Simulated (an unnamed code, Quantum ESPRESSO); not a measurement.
# Si: vibrational entropy S against temperature, fitted and tested on a withheld row

This is not the structure that Si takes at ambient pressure and room temperature (diamond type); it is a model or a phase of other conditions.

System: Si, 1 Si in the cell, space group P6/mmm. Cell as run: a = 2.615, b = 2.615, c = 2.452 Å, angles 90.0, 90.0, 120.0°, 1 atoms.

Method: DFT LDA, scalar-relativistic, plane waves, PseudoDojo norm-conserving pseudopotentials (Quantum ESPRESSO 7.5). Settings shared by all rows: cutoff 32 Ry, 15×15×12 k-mesh, Gaussian occupations, smearing width 0.02 Ry, 3×3×4 q-mesh, acoustic sum rule “crystal”, DOS mesh 20×20×18. These are harmonic frequencies at zero temperature: anharmonic shifts and linewidths and thermal expansion are left out. No coupling constant is taken from ph.x, since the sums are unsound here: the spectrum is unstable, unfinished or interpolated from too coarse a mesh. The q mesh stands for a supercell only 7.8 Å across, so branches between the solved wavevectors are rough. The structure comes from a database and need not be the phase that is stable at ambient conditions. The cutoff lies under the value recommended for these files.

Harmonic thermodynamic functions per atom, summed over the density of states scaled to three modes an atom; melting is ignored.

Results; the value marked ? is withheld:

```
temperature (K)  vibrational entropy S (J/mol-atom/K)
              0                                  0.00
             50                                  1.46
            100                                  6.82
            200                                 18.18
            300                                 26.86
            400                                 33.49
            500                                 38.80
            600                                 43.21
            700                                     ?
            800                                 50.24
            900                                 53.14
           1000                                 55.74
```

**Question.** What vibrational entropy S should the row at temperature = 700 K hold? Fit a suitable law to the other rows.

**Law.** At high temperature the harmonic entropy is S = 3R [ln(T/θ₀) + 1] + b/T², with kθ₀ the geometric mean of ħω, so S − 3R ln T is a straight line in 1/T² (3R = 24.943 J/(mol K), T in K). Only rows from 300 K up are used. In symbols, S − 3R ln T = c0 + c1 (10⁴/T²), with vibrational entropy S in J/mol-atom/K.

**Fit.** Least squares on 7 rows: the means are 0.0399084 for 10⁴/T² and -116.218 for S − 3R ln T; the sums about the means are Sxx = 0.00797109 and Sxy = 0.0907337. So c1 = Sxy/Sxx = 11.3829 and c0 = -116.218 − c1 × 0.0399084 = -116.673.

```
temperature (K)    10⁴/T²  S − 3R ln T  computed     fit  computed − fit
            300   0.11111    -115.4117     26.86  26.863          -0.003
            400    0.0625    -115.9575     33.49  33.486           0.004
            500      0.04    -116.2135     38.80  38.796           0.004
            600  0.027778    -116.3512     43.21  43.204           0.006
            800  0.015625    -116.4969     50.24  50.242          -0.002
            900  0.012346    -116.5349     53.14  53.142          -0.002
           1000      0.01    -116.5629     55.74  55.744          -0.004
```

The intercept is 3R (1 − ln θ₀), so θ₀ = exp(1 − c0/3R) = 292 K, or 203 cm⁻¹.

**Prediction.** At temperature = 700 K, 10⁴/T² = 0.020408, the fit gives S − 3R ln T = -116.4407, so the law predicts 46.966 J/mol-atom/K. The computed value is 46.96 J/mol-atom/K, within one unit of its last digit of the prediction. The row lies between fitted rows, so this is an interpolation.

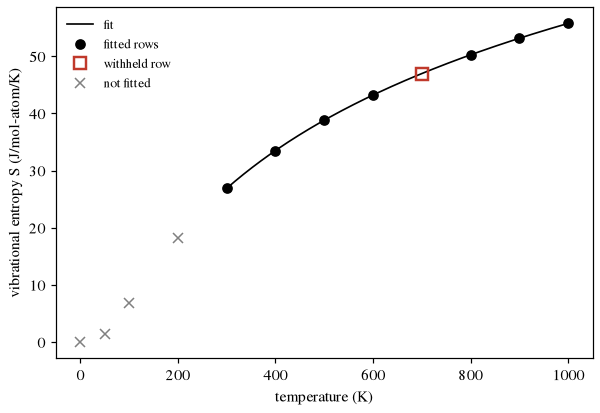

The rows, the fitted law and the withheld row.

Measured cost of this study's runs, whether or not they are used above (LDA, Si, 1 atom, k-mesh 15×15×12, cutoff 32 Ry, q-mesh 3×3×4), on shared hosts:

| program | run | hardware | wall time |
| --- | --- | --- | --- |
| Quantum ESPRESSO's ph.x | phonons by linear response | 4 MPI ranks of Arm Neoverse V2 | 2.7 min |
| Quantum ESPRESSO's matdyn.x | phonon density of states, Eliashberg function | 1 thread of Arm Neoverse V2 | 13 s |

Each time is that of one step. Some steps read the files of earlier runs, which need not all be listed here.

[Host names and launcher messages were left out of these logs when they were recorded.]

[Logs are printed without paths, hosts, clocks, repeated set-up lines and the standing remarks that a program may print on its own settings, such as how far it seeks lower states.]

[Hosts, paths, dates, database ids (printed as entryN), source tags and the programs' standing remarks are cut or masked in the printed files.]
